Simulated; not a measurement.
**Al₂O₃: geometry relaxation (part 1 of 3)**

- system: Al₂O₃ (40 atoms in the cell)
- method: DFT PBE, scalar-relativistic, plane waves, PAW, no spin polarisation

The structure derives from a Materials Project entry. It belongs to a series of runs on one base structure; here: the perfect supercell shaken and relaxed. Figures and captions count atoms from 1; the log counts them from 0 in places.

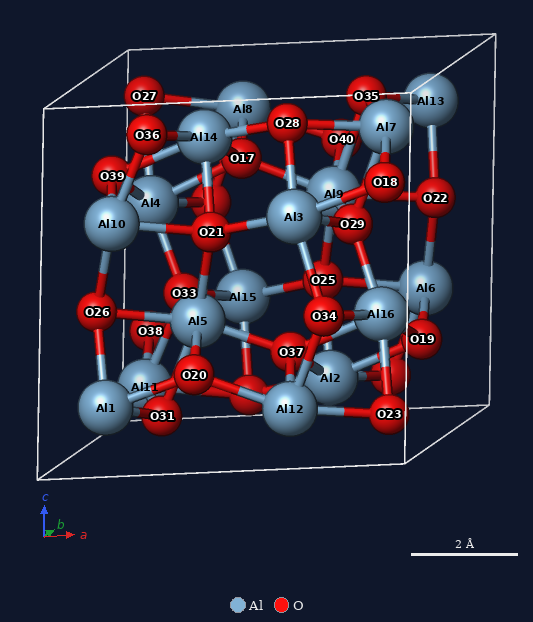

Figure 1. The starting structure (ball-and-stick view of the cell of the calculation, seen slightly off an axis; atoms are numbered from 1 in the order of the input). Near neighbours in the crystal (not all of them lie inside the picture): Al has 6 O at 1.78 to 2.13 Å; O has 4 Al at 1.78 to 2.13 Å.

Input
```yaml
crystal:
  lattice:
    - [-4.8085976127, -2.7762451261, 4.374911747]
    - [4.8085976127, -2.7762451261, 4.374911747]
    - [0.0, 5.5524902522, 4.374911747]
  atoms:
    - { symbol: Al, position: [0.1485623375, 0.1484293227, 0.164970385] }
    - { symbol: Al, position: [0.6464324878, 0.6468122845, 0.1448254726] }
    - { symbol: Al, position: [0.6541916341, 0.1466264729, 0.6577723774] }
    - { symbol: Al, position: [0.1508869173, 0.6404910775, 0.6383412381] }
    - { symbol: Al, position: [0.349163, 0.3528244267, 0.3581703763] }
    - { symbol: Al, position: [0.8535034534, 0.8562493423, 0.3442544037] }
    - { symbol: Al, position: [0.8515484123, 0.3627724257, 0.8570374236] }
    - { symbol: Al, position: [0.3484810718, 0.8544844047, 0.8501637601] }
    - { symbol: Al, position: [0.6483052502, 0.6407265524, 0.6415858263] }
    - { symbol: Al, position: [0.1578195552, 0.1437238401, 0.6605400245] }
    - { symbol: Al, position: [0.1420065037, 0.6445985212, 0.1434664022] }
    - { symbol: Al, position: [0.6492500007, 0.1564245893, 0.1385486724] }
    - { symbol: Al, position: [0.8579031889, 0.8621218078, 0.8481230443] }
    - { symbol: Al, position: [0.3592841108, 0.3516630337, 0.8528918742] }
    - { symbol: Al, position: [0.3563804654, 0.8534459796, 0.342921352] }
    - { symbol: Al, position: [0.8509643762, 0.3453026836, 0.3544948697] }
    - { symbol: O, position: [0.4034175353, 0.6048080954, 0.7532035746] }
    - { symbol: O, position: [0.9104830995, 0.0962593031, 0.7471033794] }
    - { symbol: O, position: [0.9049724807, 0.5958143282, 0.2454350598] }
    - { symbol: O, position: [0.3982625399, 0.1052263734, 0.2496942412] }
    - { symbol: O, position: [0.4042606896, 0.2499314002, 0.6109588297] }
    - { symbol: O, position: [0.8994476203, 0.7523896997, 0.6026425563] }
    - { symbol: O, position: [0.8976652746, 0.252901319, 0.0974170443] }
    - { symbol: O, position: [0.4018060756, 0.7520594384, 0.0924226967] }
    - { symbol: O, position: [0.5973892342, 0.75167603, 0.3935032687] }
    - { symbol: O, position: [0.0963735354, 0.2520422941, 0.4089665] }
    - { symbol: O, position: [0.1019449874, 0.7519109995, 0.9107793397] }
    - { symbol: O, position: [0.606190985, 0.2556368483, 0.8939207326] }
    - { symbol: O, position: [0.752838728, 0.4118676445, 0.5913147382] }
    - { symbol: O, position: [0.2534103228, 0.9051537804, 0.5939505464] }
    - { symbol: O, position: [0.2434904173, 0.4050041244, 0.097730006] }
    - { symbol: O, position: [0.7503720334, 0.9071501507, 0.1061955178] }
    - { symbol: O, position: [0.2551996388, 0.5903387984, 0.3987980958] }
    - { symbol: O, position: [0.750315504, 0.0982672832, 0.3934236671] }
    - { symbol: O, position: [0.7406624968, 0.6047072179, 0.9074485447] }
    - { symbol: O, position: [0.2583154883, 0.1054407277, 0.9024502729] }
    - { symbol: O, position: [0.5922201268, 0.4033092803, 0.2552431017] }
    - { symbol: O, position: [0.0924037392, 0.9083415086, 0.2530828862] }
    - { symbol: O, position: [0.0961633507, 0.406397563, 0.7507681996] }
    - { symbol: O, position: [0.6074415053, 0.9003251954, 0.7491083879] }
basis:
  ecutwfc: 420
  xc_grid: 2
kpoints:
  mp_grid: { grid: [2, 2, 2], shift: [0.5, 0.5, 0.5] }
hamiltonian:
  xc: pbe
scf:
  occupations: { method: gaussian, width: 0.02 }
output:
  forces: true
  stress: false
  eigenvalues: true
relax:
  adjacent_minimum: "off"
  f_tol: 0.03
  max_steps: 25
```

Machine: 8 threads of Arm Neoverse V1, 24 GiB of memory available, shared host.

Launched with:
```bash
dft run input.yaml --threads 8 --pin off --max-ram 16384MiB --backend cpu --events-out ev --progress --plain --runs-dir out
```

What the program printed
```
Engine: dft, aarch64-unknown-linux-gnu
Pseudopotentials: kind: paw
Pseudopotential: Al, paw, valence charge 3, recommended cutoff 420 eV (normal), Al.paw
Pseudopotential: O, paw, valence charge 6, recommended cutoff 420 eV (normal), O.paw
Functional definition: PBE
  parameter kappa = 0.804
  parameter beta = 0.06672455060314922
  exchange = pbe_x(kappa = kappa, mu = beta*pi^2/3)
  correlation = pbe_c(beta = beta)
Crystal: 40 atoms, lattice volume = 350.426 Å³
Basis set: ecut = 420 eV, 6831 PW (Γ), exchange–correlation on 96×96×96 points (8 copies of the dense FFT grid, shifted against one another)
Bands: 136, of which v1, the nominal top of the filled ones, is band 96 counted from 1 (95 counted from 0)
Symmetry: 1 space group operations
Space group: P1 (ITA 1), of the structure as read, at distance tolerance 7.1e-5 Å
k-points: 4 of 8 (time reversal used)
Non-local potential: Al, projectors of the file, l = 0: 2, l = 1: 2, l = 2: 1
Non-local potential: O, projectors of the file, l = 0: 2, l = 1: 2, l = 2: 1
PAW form: soft (Blöchl's): semilocal exchange-correlation on the pseudo side does not see the compensation charge
PAW one-centre angular grid: Al, 110 points (default); XC on 64 Gauss nodes
PAW one-centre angular grid: O, 110 points (default); XC on 64 Gauss nodes
Initial density: superposition of atomic densities (neutral atoms: chi_scale 0, normalization atom), corrected by the library's trained network
Initial wavefunctions: pseudopotential atomic-orbital guess
Functional: x = pbe(κ = 0.804, μ = 0.2195149727645171), c = pbe(β = 0.06672455060314922)
SCF iter   1: F=—  HF=-22277.092511 eV  |F-HF|=—  |Δ(HF+E_count)|=         —  Δρ=1.72e-3  dr2=5.79e-3  ethr=1.77e-3  ⟨swp⟩=7.0  Hψ=2593  notcnv=0  defer=52
preconditioner: auto → Resta (q_TF=auto, 2.468 Å⁻¹)  ε∞=3.6  [insulator: Δε(μ)=6.770 eV  Ē_g=17.151 eV  σ=0.020 eV  W_gap=1.00  n_scr=86 (ndim 8)  ℏωp=27.5 eV  f_vac=0.000  D(μ)=0.00/eV (n_scr^D=0)  ε∞_Penn≈3.6]
SCF iter   2: F=—  HF=-22277.097863 eV  |F-HF|=—  |Δ(HF+E_count)|=   5.35e-3  Δρ=9.03e-4  dr2=1.35e-3  ethr=3.02e-6  ⟨swp⟩=2.0  Hψ=1032  notcnv=0  defer=140
SCF iter   3: F=—  HF=-22277.100343 eV  |F-HF|=—  |Δ(HF+E_count)|=   2.48e-3  Δρ=2.72e-4  dr2=1.84e-4  ethr=7.03e-7  ⟨swp⟩=2.0  Hψ=703  notcnv=0  defer=140
SCF iter   4: F=—  HF=-22277.100455 eV  |F-HF|=—  |Δ(HF+E_count)|=   1.12e-4  Δρ=7.75e-5  dr2=1.35e-5  ethr=9.58e-8  ⟨swp⟩=2.0  Hψ=696  notcnv=0  defer=140
iter 5 did not close the SCF: its close was put off for the readings that it lacked (scf_convergence_deferred on its scf_iter line)
SCF iter   5: F=-22277.100461 eV  HF=-22277.100460 eV  |F-HF|=7.82e-7  |Δ(HF+E_count)|=   4.90e-6  Δρ=2.45e-5  dr2=1.34e-6  ethr=7.01e-9  ⟨swp⟩=2.0  Hψ=710  notcnv=0  defer=140
SCF iter   6: F=-22277.100461 eV  HF=-22277.100461 eV  |F-HF|=3.12e-8  |Δ(HF+E_count)|=   1.09e-6  Δρ=7.01e-6  dr2=1.14e-7  ethr=6.97e-10  ⟨swp⟩=13.5  Hψ=3209  notcnv=0
SCF 1 converged in 6 iterations: F = -22277.100461 eV  dr2 = 1.14e-7
  greatest PAW one-centre occupation: 0.861 electrons in one spin orbital (limit 2), on the O atom at site 27 (counted from 0), in its partial waves of l = 0
relax step   1: F+E_penalty+E_count = -22277.10046083 eV  Δ(F+E_penalty+E_count) = +0.000e0 eV  max|allowed force component| = 1.573e0 eV/Å  Δτ_max = 0.0000 Å  (6 SCF iters, dr2 threshold 2.25e-5 eV, accepted)
Initial density: handed on by an earlier stage of this run
Initial wavefunctions: those handed on with the density
iter 1 solved again at ethr=6.62e-5 eV; its pass at ethr=3.10e-3 eV (dr2=1.27e-1 eV) is discarded
SCF iter   1: F=—  HF=-22277.931729 eV  |F-HF|=—  |Δ(HF+E_count)|=         —  Δρ=6.25e-3  dr2=1.28e-1  ethr=6.62e-5  ⟨swp⟩=2.0  Hψ=1803  notcnv=0  defer=140
preconditioner: auto → Resta (q_TF=auto, 2.468 Å⁻¹)  ε∞=3.5  [insulator: Δε(μ)=6.890 eV  Ē_g=17.221 eV  σ=0.020 eV  W_gap=1.00  n_scr=86 (ndim 8)  ℏωp=27.5 eV  f_vac=0.000  D(μ)=0.00/eV (n_scr^D=0)  ε∞_Penn≈3.5]
SCF iter   2: F=—  HF=-22277.898885 eV  |F-HF|=—  |Δ(HF+E_count)|=   3.28e-2  Δρ=3.21e-3  dr2=3.50e-2  ethr=6.62e-5  ⟨swp⟩=3.0  Hψ=712  notcnv=0  defer=140
SCF iter   3: F=—  HF=-22277.889168 eV  |F-HF|=—  |Δ(HF+E_count)|=   9.72e-3  Δρ=8.48e-4  dr2=1.80e-3  ethr=1.82e-5  ⟨swp⟩=3.0  Hψ=725  notcnv=0  defer=140
SCF iter   4: F=—  HF=-22277.888814 eV  |F-HF|=—  |Δ(HF+E_count)|=   3.54e-4  Δρ=2.72e-4  dr2=1.98e-4  ethr=9.40e-7  ⟨swp⟩=2.0  Hψ=808  notcnv=0  defer=140
SCF iter   5: F=-22277.888795 eV  HF=-22277.888796 eV  |F-HF|=1.29e-6  |Δ(HF+E_count)|=   1.77e-5  Δρ=5.68e-5  dr2=1.07e-5  ethr=5.21e-8  ⟨swp⟩=14.2  Hψ=3247  notcnv=0
SCF 2 converged in 5 iterations: F = -22277.888795 eV  dr2 = 1.07e-5
  greatest PAW one-centre occupation: 0.860 electrons in one spin orbital (limit 2), on the O atom at site 27 (counted from 0), in its partial waves of l = 0
relax step   2: F+E_penalty+E_count = -22277.88879497 eV  Δ(F+E_penalty+E_count) = -7.883e-1 eV  max|allowed force component| = 9.804e-1 eV/Å  Δτ_max = 0.0606 Å  (5 SCF iters, dr2 threshold 1.00e-4 eV, accepted)
SCF iter   1: F=—  HF=-22278.516065 eV  |F-HF|=—  |Δ(HF+E_count)|=         —  Δρ=7.65e-3  dr2=2.11e-1  ethr=8.83e-4  ⟨swp⟩=4.0  Hψ=1281  notcnv=0  defer=140
preconditioner: auto → Resta (q_TF=auto, 2.468 Å⁻¹)  ε∞=3.5  [insulator: Δε(μ)=6.940 eV  Ē_g=17.231 eV  σ=0.020 eV  W_gap=1.00  n_scr=86 (ndim 8)  ℏωp=27.5 eV  f_vac=0.000  D(μ)=0.00/eV (n_scr^D=0)  ε∞_Penn≈3.5]
SCF iter   2: F=—  HF=-22278.451623 eV  |F-HF|=—  |Δ(HF+E_count)|=   6.44e-2  Δρ=3.88e-3  dr2=5.48e-2  ethr=1.10e-4  ⟨swp⟩=2.0  Hψ=648  notcnv=0  defer=140
SCF iter   3: F=—  HF=-22278.434857 eV  |F-HF|=—  |Δ(HF+E_count)|=   1.68e-2  Δρ=1.33e-3  dr2=4.19e-3  ethr=2.86e-5  ⟨swp⟩=3.0  Hψ=728  notcnv=0  defer=140
SCF iter   4: F=—  HF=-22278.433915 eV  |F-HF|=—  |Δ(HF+E_count)|=   9.42e-4  Δρ=3.71e-4  dr2=2.92e-4  ethr=2.18e-6  ⟨swp⟩=2.0  Hψ=713  notcnv=0  defer=140
SCF iter   5: F=-22278.433916 eV  HF=-22278.433923 eV  |F-HF|=6.90e-6  |Δ(HF+E_count)|=   8.29e-6  Δρ=7.89e-5  dr2=1.80e-5  ethr=3.13e-8  ⟨swp⟩=15.2  Hψ=3629  notcnv=0
SCF 3 converged in 5 iterations: F = -22278.433916 eV  dr2 = 1.80e-5
  greatest PAW one-centre occupation: 0.858 electrons in one spin orbital (limit 2), on the O atom at site 32 (counted from 0), in its partial waves of l = 0
relax step   3: F+E_penalty+E_count = -22278.43391603 eV  Δ(F+E_penalty+E_count) = -5.451e-1 eV  max|allowed force component| = 1.418e-2 eV/Å  Δτ_max = 0.0837 Å  (5 SCF iters, dr2 threshold 6.01e-5 eV, accepted)
iter 1 solved again at ethr=9.15e-9 eV; its pass at ethr=3.10e-3 eV (dr2=1.76e-5 eV) is discarded
SCF iter   1: F=—  HF=-22278.434516 eV  |F-HF|=—  |Δ(HF+E_count)|=         —  Δρ=7.82e-5  dr2=1.75e-5  ethr=9.15e-9  ⟨swp⟩=1.0  Hψ=1288  notcnv=0
preconditioner: auto → Resta (q_TF=auto, 2.468 Å⁻¹)  ε∞=3.5  [insulator: Δε(μ)=6.949 eV  Ē_g=17.228 eV  σ=0.020 eV  W_gap=1.00  n_scr=86 (ndim 8)  ℏωp=27.5 eV  f_vac=0.000  D(μ)=0.00/eV (n_scr^D=0)  ε∞_Penn≈3.5]
SCF iter   2: F=—  HF=-22278.433922 eV  |F-HF|=—  |Δ(HF+E_count)|=   5.94e-4  Δρ=3.22e-5  dr2=3.85e-6  ethr=9.13e-9  ⟨swp⟩=2.8  Hψ=781  notcnv=0
SCF iter   3: F=—  HF=-22278.433923 eV  |F-HF|=—  |Δ(HF+E_count)|=   8.31e-7  Δρ=1.76e-5  dr2=1.19e-6  ethr=2.01e-9  ⟨swp⟩=2.2  Hψ=691  notcnv=0
SCF iter   4: F=-22278.433923 eV  HF=-22278.433923 eV  |F-HF|=4.40e-8  |Δ(HF+E_count)|=   4.42e-7  Δρ=5.44e-6  dr2=7.25e-8  ethr=5.21e-11  ⟨swp⟩=5.0  Hψ=2293  notcnv=0
SCF 4 converged in 4 iterations: F = -22278.433923 eV  dr2 = 7.25e-8
relax step   4: F+E_penalty+E_count = -22278.43392298 eV  Δ(F+E_penalty+E_count) = -6.958e-6 eV  max|allowed force component| = 1.409e-2 eV/Å  Δτ_max = 0.0000 Å  (4 SCF iters, accepted)
```

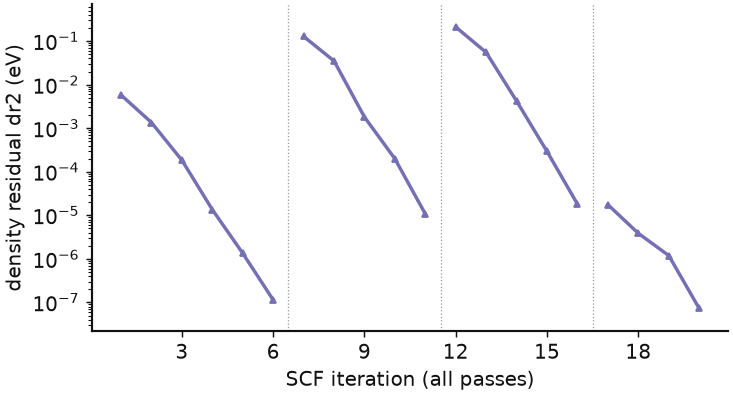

Figure 2. Convergence of the self-consistent field: density residual dr2 against the SCF iteration. The dotted lines part the SCF passes of the relaxation: geometry steps, rejected trials and re-solves on a re-selected basis. The passes take 6, 5, 5 and 4 iterations.

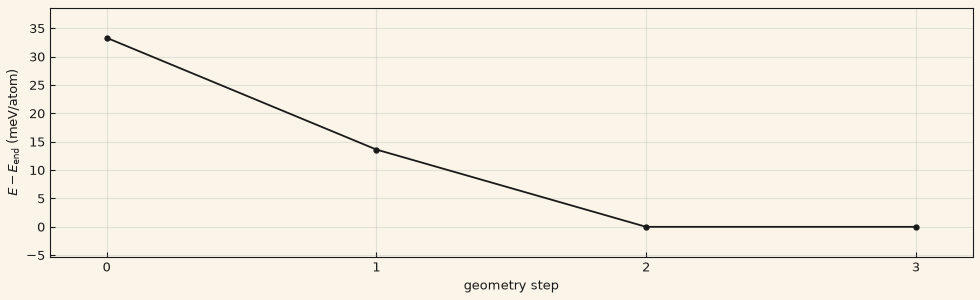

Figure 3. Progress of the relaxation, step by step (the first geometry is step 0 here and step 1 in the log).

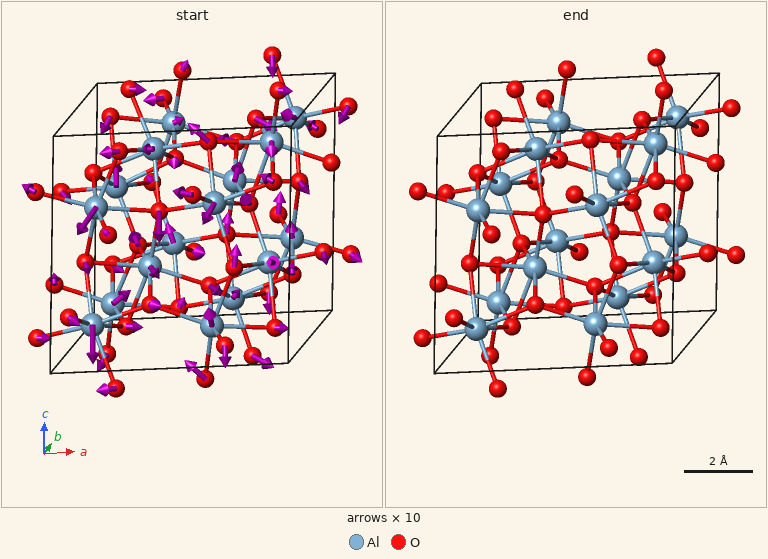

Figure 4. Before (left) and after (right) the relaxation, at one scale (ball-and-stick view of the cell of the calculation, with bonded neighbours outside it, seen slightly off an axis). The pink arrows give the displacements, magnified 10 times. The largest moves, 0.12 Å, are those of Al1 and Al10. Largest moves by element: Al 0.12 Å, O 0.10 Å. The lattice vectors keep their values. Among the contacts that change: Al4–O27 2.130 → 1.993 Å, Al1–O36 1.993 → 1.875 Å, Al6–O32 1.883 → 1.991 Å, Al7–O18 2.093 → 1.992 Å. Among the angles that change: O17–Al4–O22 156.4° → 164.1°, O17–Al9–O22 157.1° → 164.2°, O31–Al1–O38 170.7° → 164.2°. The space group (tolerance 0.01 Å) goes from P1 (No. 1) to R-3c (No. 167). Over 3 geometry steps the energy falls by 33.3 meV per atom. The largest force component goes from 1.6 to 0.014 eV/Å. (Atoms are counted from 1 in the order of the input.)

The PBE relaxation behind this (40 atoms in its input) took 17 s of wall time on 8 threads of Arm Neoverse V1. The machine was shared with other jobs. The program was a development build.
